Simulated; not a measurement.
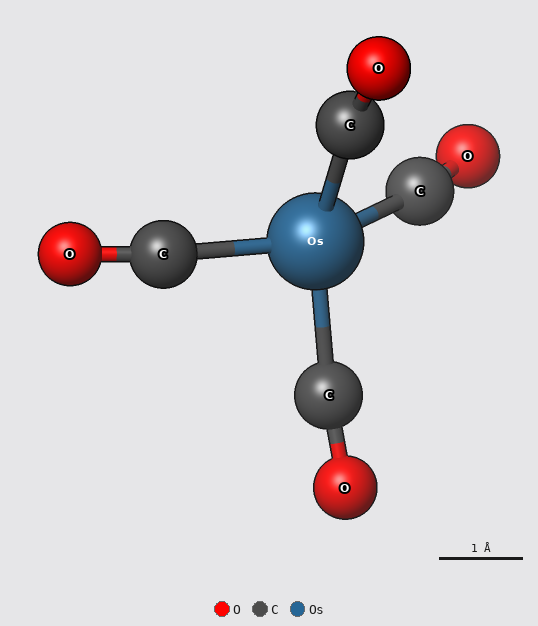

**Figure 1.** The structure as given in the input (ball-and-stick view, seen at a tilt). Sticks mark near contacts.

## C4O4Os: molecular dynamics (part 1 of 2)

The run: molecular dynamics of C4O4Os. Method and program: RKS r2SCAN-d3bjatm/def2-SVP.

The geometry comes from this level: PBE0-D4/def2-TZVP.

**The input**
```yaml
crystal:
  periodic: [false, false, false]
  atoms:
    - {symbol: O, position_ang: [2.512755, -1.132894, -1.322917]}
    - {symbol: C, position_ang: [1.650601, -0.685496, -0.726781]}
    - {symbol: Os, position_ang: [0.000726, 0.000940, 0.002675]}
    - {symbol: C, position_ang: [-1.883465, 0.339344, -0.243613]}
    - {symbol: O, position_ang: [-2.968026, 0.456611, -0.573499]}
    - {symbol: C, position_ang: [0.509066, 1.851633, -0.206404]}
    - {symbol: O, position_ang: [0.835557, 2.940677, -0.128717]}
    - {symbol: C, position_ang: [-0.275591, -1.504779, 1.178947]}
    - {symbol: O, position_ang: [-0.381623, -2.266037, 2.020309]}
basis:
  gaussian: {orbitals: def2-SVP}
hamiltonian: {xc: {name: r2SCAN}, dispersion: d3bjatm}
md: {timestep: 0.5 fs, n_steps: 30, ensemble: nvt_nose_hoover, temperature: 700, initial_velocities: maxwell_boltzmann, seed: 202}
```

Hardware: 4 threads of Arm Neoverse V2, 23 GiB of memory available, shared host.

Launch command:
```bash
dft run in.yaml --threads 4 --pin off --events-out ev --progress --plain --max-ram 11315MiB
```

**What the program printed**
```
Functional definition: r2SCAN
  name "r2SCAN"
  cite "Furness, Kaplan, Ning, Perdew & Sun, J. Phys. Chem. Lett. 11, 8208 (2020) doi:10.1021/acs.jpclett.0c02405"
  cite "Furness, Kaplan, Ning, Perdew & Sun, J. Phys. Chem. Lett. 11, 9248 (2020) doi:10.1021/acs.jpclett.0c03077"
  parent r2scan
  parameter k0 = 0.174
  parameter k1 = 0.065
  parameter a1 = 4.9479
  exchange = r2scan_x(k0 = k0, k1 = k1, a1 = a1)
  correlation = r2scan_c
1501 factors; their error is unknown
mean field evaluation 1: about -14786.5582 eV, gradient 5.4e1 eV
mean field evaluation 2: about -14770.6280 eV, gradient 1.1e2 eV
mean field evaluation 4: about -14790.8203 eV, gradient 2.3e1 eV
mean field evaluation 8: about -14791.8668 eV, gradient 2.3e-1 eV
mean field evaluation 16: about -14791.8669 eV, gradient 7.6e-5 eV
mean field -14791.86692076 eV, -543.5910830506 hartree, gradient 9.0e-6 eV, S^2 0.000000; 0 other end points of the search recorded, 0 dependent functions left out
the calculation of the forces begins
reference -14791.86693137 eV, -543.5910834403 hartree; 36, 36 occupied and 108, 108 virtual orbitals, 1501 factors
md step     0: t =     0.00 fs  T =   700.0 K  F+E_penalty+E_count = -14791.95001692 eV  E_kin = 0.633374 eV  conserved = -14791.31664293 eV  (32 SCF iters)
these checks for a lower state are left out or cut short: starts, cluster_reference, orbital_swaps, neighbouring_geometries, increment
1501 factors; their error is unknown
mean field -14791.87440956 eV, -543.5913582589 hartree, gradient 1.2e-5 eV, S^2 0.000000; 0 other end points of the search recorded, 0 dependent functions left out
the calculation of the forces begins
reference -14791.87442015 eV, -543.5913586478 hartree; 36, 36 occupied and 108, 108 virtual orbitals, 1501 factors
md step     1: t =     0.50 fs  T =   708.2 K  F+E_penalty+E_count = -14791.95747106 eV  E_kin = 0.640752 eV  conserved = -14791.31671884 eV  (36 SCF iters)
[... from here on the SCF iterations and repeated set-up lines of each step are left out, up to the last step ...]
md step     2: t =     1.00 fs  T =   713.8 K  F+E_penalty+E_count = -14791.96260856 eV  E_kin = 0.645817 eV  conserved = -14791.31679131 eV  (36 SCF iters)
md step     3: t =     1.50 fs  T =   715.6 K  F+E_penalty+E_count = -14791.96430745 eV  E_kin = 0.647459 eV  conserved = -14791.31684722 eV  (36 SCF iters, 3 dispersion substeps)
md step     4: t =     2.00 fs  T =   712.7 K  F+E_penalty+E_count = -14791.96170201 eV  E_kin = 0.644821 eV  conserved = -14791.31687754 eV  (36 SCF iters, 3 dispersion substeps)
md step     5: t =     2.50 fs  T =   704.5 K  F+E_penalty+E_count = -14791.95432818 eV  E_kin = 0.637445 eV  conserved = -14791.31687763 eV  (36 SCF iters, 3 dispersion substeps)
md step     6: t =     3.00 fs  T =   691.1 K  F+E_penalty+E_count = -14791.94219756 eV  E_kin = 0.625342 eV  conserved = -14791.31684806 eV  (36 SCF iters, 3 dispersion substeps)
md step     7: t =     3.50 fs  T =   673.1 K  F+E_penalty+E_count = -14791.92579395 eV  E_kin = 0.608991 eV  conserved = -14791.31679302 eV  (36 SCF iters, 3 dispersion substeps)
md step     8: t =     4.00 fs  T =   651.3 K  F+E_penalty+E_count = -14791.90600464 eV  E_kin = 0.589274 eV  conserved = -14791.31672068 eV  (36 SCF iters, 3 dispersion substeps)
md step     9: t =     4.50 fs  T =   627.0 K  F+E_penalty+E_count = -14791.88399487 eV  E_kin = 0.567345 eV  conserved = -14791.31664043 eV  (36 SCF iters, 3 dispersion substeps)
md step    10: t =     5.00 fs  T =   601.8 K  F+E_penalty+E_count = -14791.86105039 eV  E_kin = 0.544482 eV  conserved = -14791.31656337 eV  (36 SCF iters, 3 dispersion substeps)
md step    11: t =     5.50 fs  T =   576.8 K  F+E_penalty+E_count = -14791.83840477 eV  E_kin = 0.521908 eV  conserved = -14791.31649914 eV  (36 SCF iters, 3 dispersion substeps)
md step    12: t =     6.00 fs  T =   553.3 K  F+E_penalty+E_count = -14791.81708108 eV  E_kin = 0.500639 eV  conserved = -14791.31645646 eV  (36 SCF iters, 3 dispersion substeps)
md step    13: t =     6.50 fs  T =   532.0 K  F+E_penalty+E_count = -14791.79775994 eV  E_kin = 0.481352 eV  conserved = -14791.31643968 eV  (36 SCF iters, 3 dispersion substeps)
md step    14: t =     7.00 fs  T =   513.1 K  F+E_penalty+E_count = -14791.78069910 eV  E_kin = 0.464301 eV  conserved = -14791.31645105 eV  (36 SCF iters, 3 dispersion substeps)
md step    15: t =     7.50 fs  T =   496.6 K  F+E_penalty+E_count = -14791.76570494 eV  E_kin = 0.449297 eV  conserved = -14791.31648844 eV  (36 SCF iters, 3 dispersion substeps)
md step    16: t =     8.00 fs  T =   481.6 K  F+E_penalty+E_count = -14791.75216798 eV  E_kin = 0.435735 eV  conserved = -14791.31654606 eV  (36 SCF iters, 3 dispersion substeps)
md step    17: t =     8.50 fs  T =   467.2 K  F+E_penalty+E_count = -14791.73915706 eV  E_kin = 0.422693 eV  conserved = -14791.31661468 eV  (35 SCF iters, 3 dispersion substeps)
md step    18: t =     9.00 fs  T =   452.1 K  F+E_penalty+E_count = -14791.72556554 eV  E_kin = 0.409077 eV  conserved = -14791.31668311 eV  (36 SCF iters, 3 dispersion substeps)
md step    19: t =     9.50 fs  T =   435.2 K  F+E_penalty+E_count = -14791.71029224 eV  E_kin = 0.393798 eV  conserved = -14791.31673925 eV  (36 SCF iters, 3 dispersion substeps)
md step    20: t =    10.00 fs  T =   415.5 K  F+E_penalty+E_count = -14791.69243495 eV  E_kin = 0.375962 eV  conserved = -14791.31677218 eV  (36 SCF iters, 3 dispersion substeps)
md step    21: t =    10.50 fs  T =   392.4 K  F+E_penalty+E_count = -14791.67146608 eV  E_kin = 0.355052 eV  conserved = -14791.31677341 eV  (36 SCF iters, 3 dispersion substeps)
md step    22: t =    11.00 fs  T =   365.9 K  F+E_penalty+E_count = -14791.64736145 eV  E_kin = 0.331045 eV  conserved = -14791.31673949 eV  (36 SCF iters, 3 dispersion substeps)
md step    23: t =    11.50 fs  T =   336.5 K  F+E_penalty+E_count = -14791.62065219 eV  E_kin = 0.304468 eV  conserved = -14791.31667315 eV  (36 SCF iters, 3 dispersion substeps)
md step    24: t =    12.00 fs  T =   305.4 K  F+E_penalty+E_count = -14791.59238190 eV  E_kin = 0.276356 eV  conserved = -14791.31658320 eV  (36 SCF iters, 3 dispersion substeps)
md step    25: t =    12.50 fs  T =   274.2 K  F+E_penalty+E_count = -14791.56396773 eV  E_kin = 0.248111 eV  conserved = -14791.31648338 eV  (36 SCF iters, 3 dispersion substeps)
md step    26: t =    13.00 fs  T =   244.6 K  F+E_penalty+E_count = -14791.53698305 eV  E_kin = 0.221288 eV  conserved = -14791.31639009 eV  (36 SCF iters, 3 dispersion substeps)
md step    27: t =    13.50 fs  T =   218.1 K  F+E_penalty+E_count = -14791.51289866 eV  E_kin = 0.197344 eV  conserved = -14791.31631901 eV  (36 SCF iters, 3 dispersion substeps)
md step    28: t =    14.00 fs  T =   196.0 K  F+E_penalty+E_count = -14791.49283439 eV  E_kin = 0.177384 eV  conserved = -14791.31628222 eV  (36 SCF iters, 3 dispersion substeps)
md step    29: t =    14.50 fs  T =   179.0 K  F+E_penalty+E_count = -14791.47737159 eV  E_kin = 0.161986 eV  conserved = -14791.31628503 eV  (36 SCF iters, 3 dispersion substeps)
these checks for a lower state are left out or cut short: starts, cluster_reference, orbital_swaps, neighbouring_geometries, increment
1501 factors; their error is unknown
mean field -14791.38461765 eV, -543.5733587380 hartree, gradient 1.3e-5 eV, S^2 0.000000; 0 other end points of the search recorded, 0 dependent functions left out
the calculation of the forces begins
reference -14791.38462857 eV, -543.5733591394 hartree; 36, 36 occupied and 108, 108 virtual orbitals, 1501 factors
1501 factors; their error is unknown
mean field evaluation 256: about -14785.5411 eV, gradient 5.6e1 eV
mean field -14791.38461765 eV, -543.5733587380 hartree, gradient 2.4e-5 eV, S^2 0.000000; 1 other end points of the search recorded, 0 dependent functions left out
the calculation of the forces begins
reference -14791.38462857 eV, -543.5733591394 hartree; 36, 36 occupied and 108, 108 virtual orbitals, 1501 factors
md step    30: t =    15.00 fs  T =   167.0 K  F+E_penalty+E_count = -14791.46646848 eV  E_kin = 0.151110 eV  conserved = -14791.31632510 eV  (37 SCF iters, 3 dispersion substeps)
```

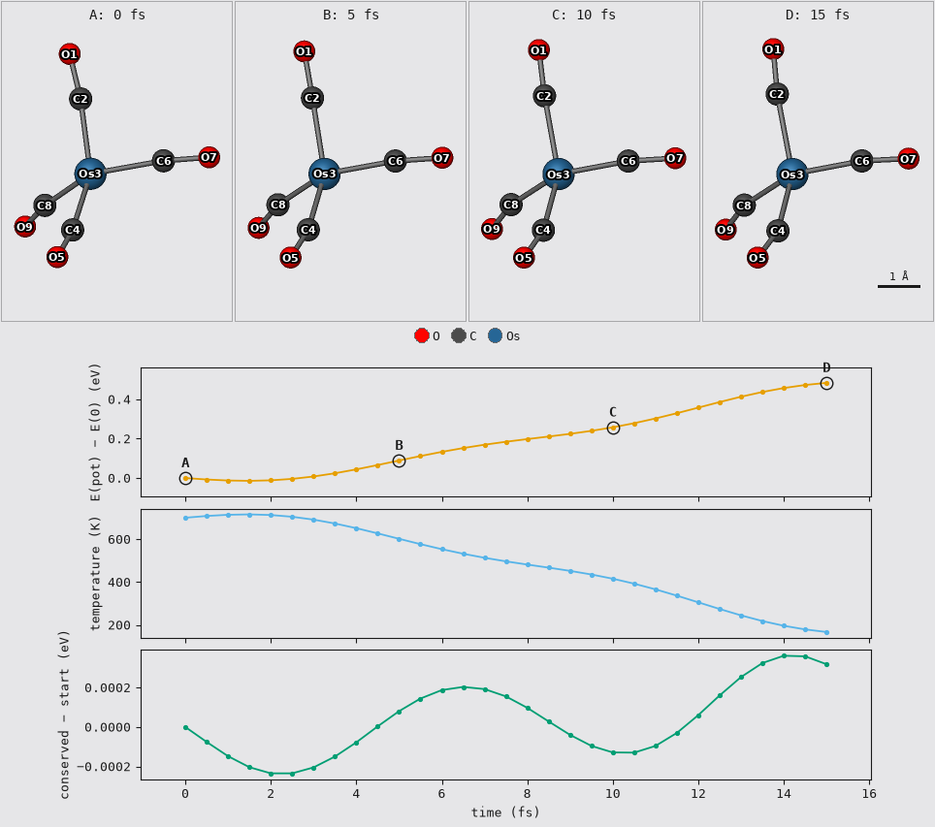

**Figure 2.** Frames of the molecular dynamics (ball-and-stick, seen at a tilt) above the curves, on which the letters mark them. The trajectory kept here has 31 frames over 15 fs. The temperature starts at 700 K, ranges from 167 to 716 K and averages 339 K over the second half. The potential energy ends 0.484 eV above its first value. The conserved quantity stays within 0.0006 eV. After an unweighted best fit of the last frame on the first, the root-mean-square displacement is 0.11 Å.

```
Total energy: -14791.46647941 eV, -543.5763671021 hartree
Atom 0 at     2.661720    -1.133111    -1.327821 Å, force     0.617965    -0.617079    -0.819623 eV/Å
Atom 1 at     1.684067    -0.787588    -0.859772 Å, force    -1.873874     1.689368     1.829281 eV/Å
Atom 2 at    -0.010706     0.022193    -0.004953 Å, force     0.295005    -2.998036    -0.812587 eV/Å
Atom 3 at    -1.892914     0.446720    -0.238407 Å, force     1.452331    -0.946508     0.705922 eV/Å
Atom 4 at    -2.987600     0.435970    -0.576047 Å, force    -0.898729     0.384708    -0.358674 eV/Å
Atom 5 at     0.458007     1.806134    -0.258793 Å, force     0.080651    -1.037333     0.195254 eV/Å
Atom 6 at     0.843060     2.858576    -0.057218 Å, force     0.576944     2.229752    -0.028483 eV/Å
Atom 7 at    -0.225389    -1.600595     1.250609 Å, force    -0.527839     1.564476    -0.891187 eV/Å
Atom 8 at    -0.399971    -2.313654     2.128426 Å, force     0.277546    -0.269347     0.180097 eV/Å
Dipole moment:     0.104867    -0.188819     0.004607 e Å
```

**Trajectory as extended XYZ (Å, eV, eV/Å), 31 frames, from step=0 to step=30**
```
9
Properties=species:S:1:pos:R:3:forces:R:3 step=0 time_fs=0.0 energy=-14791.95002 temperature=700.0
O     2.5128   -1.1329   -1.3229    1.0496  -0.5778  -0.8063
C     1.6506   -0.6855   -0.7268   -0.8336   0.4862   0.7078
Os    0.0007    0.0009    0.0027   -0.0011  -0.0011  -0.0020
C    -1.8835    0.3393   -0.2436    1.1101  -0.0756   0.4416
O    -2.9680    0.4566   -0.5735   -1.3580   0.1199  -0.4771
C     0.5091    1.8516   -0.2064   -0.3538  -1.1292  -0.1870
O     0.8356    2.9407   -0.1287    0.4209   1.3728   0.1646
C    -0.2756   -1.5048    1.1789    0.0810   0.7230  -0.9520
O    -0.3816   -2.2660    2.0203   -0.1151  -0.9182   1.1104
9
Properties=species:S:1:pos:R:3:forces:R:3 step=1 time_fs=0.5 energy=-14791.95747 temperature=708.2
O     2.5202   -1.1335   -1.3239    0.6901  -0.4131  -0.5779
C     1.6493   -0.6893   -0.7309   -0.5254   0.3748   0.5151
Os    0.0003    0.0019    0.0025    0.0346  -0.1725  -0.0120
C    -1.8825    0.3438   -0.2438    0.9475  -0.0907   0.4095
O    -2.9692    0.4556   -0.5735   -1.1988   0.1149  -0.4337
C     0.5062    1.8482   -0.2085   -0.2741  -0.9359  -0.1641
O     0.8358    2.9374   -0.1261    0.3759   1.2456   0.1442
C    -0.2728   -1.5090    1.1814    0.0505   0.7989  -0.9879
O    -0.3827   -2.2677    2.0241   -0.1004  -0.9221   1.1069
9
Properties=species:S:1:pos:R:3:forces:R:3 step=2 time_fs=1.0 energy=-14791.96261 temperature=713.8
O     2.5277   -1.1341   -1.3250    0.3013  -0.2389  -0.3363
C     1.6479   -0.6930   -0.7350   -0.1838   0.2513   0.3064
Os   -0.0001    0.0029    0.0023    0.0686  -0.3427  -0.0238
C    -1.8814    0.3483   -0.2438    0.7344  -0.1024   0.3617
O    -2.9706    0.4546   -0.5736   -0.9928   0.1069  -0.3760
C     0.5032    1.8446   -0.2106   -0.1776  -0.6903  -0.1360
O     0.8361    2.9342   -0.1236    0.3162   1.0729   0.1188
C    -0.2700   -1.5130    1.1837    0.0140   0.8301  -0.9745
O    -0.3838   -2.2695    2.0281   -0.0803  -0.8870   1.0597
9
Properties=species:S:1:pos:R:3:forces:R:3 step=3 time_fs=1.5 energy=-14791.96431 temperature=715.6
O     2.5353   -1.1347   -1.3261   -0.1011  -0.0633  -0.0925
C     1.6465   -0.6967   -0.7390    0.1742   0.1245   0.0935
Os   -0.0005    0.0039    0.0021    0.1009  -0.5122  -0.0376
C    -1.8802    0.3528   -0.2438    0.4820  -0.1124   0.3016
O    -2.9722    0.4536   -0.5738   -0.7503   0.0975  -0.3072
C     0.5002    1.8408   -0.2127   -0.0676  -0.4038  -0.1030
O     0.8365    2.9312   -0.1209    0.2446   0.8654   0.0888
C    -0.2672   -1.5168    1.1857   -0.0286   0.8185  -0.9134
O    -0.3849   -2.2715    2.0322   -0.0542  -0.8141   0.9699
9
Properties=species:S:1:pos:R:3:forces:R:3 step=4 time_fs=2.0 energy=-14791.96170 temperature=712.7
O     2.5429   -1.1354   -1.3272   -0.5018   0.1062   0.1437
C     1.6451   -0.7004   -0.7429    0.5322   0.0020  -0.1129
Os   -0.0010    0.0049    0.0019    0.1317  -0.6808  -0.0540
C    -1.8788    0.3572   -0.2437    0.2033  -0.1224   0.2331
O    -2.9738    0.4527   -0.5740   -0.4826   0.0883  -0.2308
C     0.4972    1.8370   -0.2148    0.0520  -0.0898  -0.0658
O     0.8369    2.9284   -0.1183    0.1648   0.6352   0.0547
C    -0.2644   -1.5205    1.1876   -0.0773   0.7684  -0.8088
O    -0.3860   -2.2735    2.0365   -0.0223  -0.7071   0.8408
9
Properties=species:S:1:pos:R:3:forces:R:3 step=5 time_fs=2.5 energy=-14791.95433 temperature=704.5
O     2.5504   -1.1361   -1.3283   -0.8869   0.2635   0.3637
C     1.6438   -0.7040   -0.7469    0.8750  -0.1092  -0.3035
Os   -0.0014    0.0058    0.0016    0.1611  -0.8484  -0.0731
C    -1.8774    0.3616   -0.2436   -0.0886  -0.1338   0.1604
O    -2.9756    0.4517   -0.5742   -0.2018   0.0805  -0.1504
C     0.4942    1.8331   -0.2170    0.1769   0.2381  -0.0254
O     0.8373    2.9257   -0.1157    0.0805   0.3948   0.0176
C    -0.2616   -1.5241    1.1893   -0.1315   0.6858  -0.6670
O    -0.3871   -2.2757    2.0409    0.0152  -0.5712   0.6778
9
Properties=species:S:1:pos:R:3:forces:R:3 step=6 time_fs=3.0 energy=-14791.94220 temperature=691.1
O     2.5578   -1.1367   -1.3294   -1.2450   0.4035   0.5609
C     1.6427   -0.7077   -0.7509    1.1902  -0.2040  -0.4711
Os   -0.0018    0.0068    0.0014    0.1891  -1.0147  -0.0953
C    -1.8761    0.3660   -0.2435   -0.3800  -0.1477   0.0875
O    -2.9773    0.4508   -0.5745    0.0801   0.0753  -0.0696
C     0.4912    1.8293   -0.2192    0.3028   0.5658   0.0172
O     0.8378    2.9230   -0.1131   -0.0044   0.1564  -0.0216
C    -0.2589   -1.5275    1.1909   -0.1902   0.5782  -0.4959
O    -0.3882   -2.2780    2.0454    0.0575  -0.4129   0.4879
9
Properties=species:S:1:pos:R:3:forces:R:3 step=7 time_fs=3.5 energy=-14791.92579 temperature=673.1
O     2.5649   -1.1372   -1.3304   -1.5666   0.5230   0.7304
C     1.6418   -0.7114   -0.7551    1.4673  -0.2783  -0.6097
Os   -0.0022    0.0077    0.0012    0.2157  -1.1789  -0.1209
C    -1.8748    0.3704   -0.2433   -0.6586  -0.1651   0.0179
O    -2.9791    0.4499   -0.5748    0.3519   0.0733   0.0084
C     0.4883    1.8256   -0.2213    0.4252   0.8802   0.0609
O     0.8382    2.9203   -0.1104   -0.0863  -0.0684  -0.0615
C    -0.2562   -1.5308    1.1924   -0.2523   0.4535  -0.3045
O    -0.3893   -2.2803    2.0500    0.1037  -0.2394   0.2791
9
Properties=species:S:1:pos:R:3:forces:R:3 step=8 time_fs=4.0 energy=-14791.90601 temperature=651.3
O     2.5719   -1.1377   -1.3312   -1.8442   0.6193   0.8686
C     1.6412   -0.7152   -0.7593    1.6980  -0.3293  -0.7153
Os   -0.0026    0.0087    0.0010    0.2408  -1.3403  -0.1499
C    -1.8736    0.3747   -0.2431   -0.9130  -0.1865  -0.0450
O    -2.9808    0.4490   -0.5750    0.6037   0.0749   0.0806
C     0.4855    1.8221   -0.2235    0.5403   1.1695   0.1043
O     0.8387    2.9176   -0.1078   -0.1616  -0.2696  -0.1010
C    -0.2535   -1.5340    1.1939   -0.3164   0.3203  -0.1022
O    -0.3904   -2.2827    2.0546    0.1524  -0.0583   0.0599
```
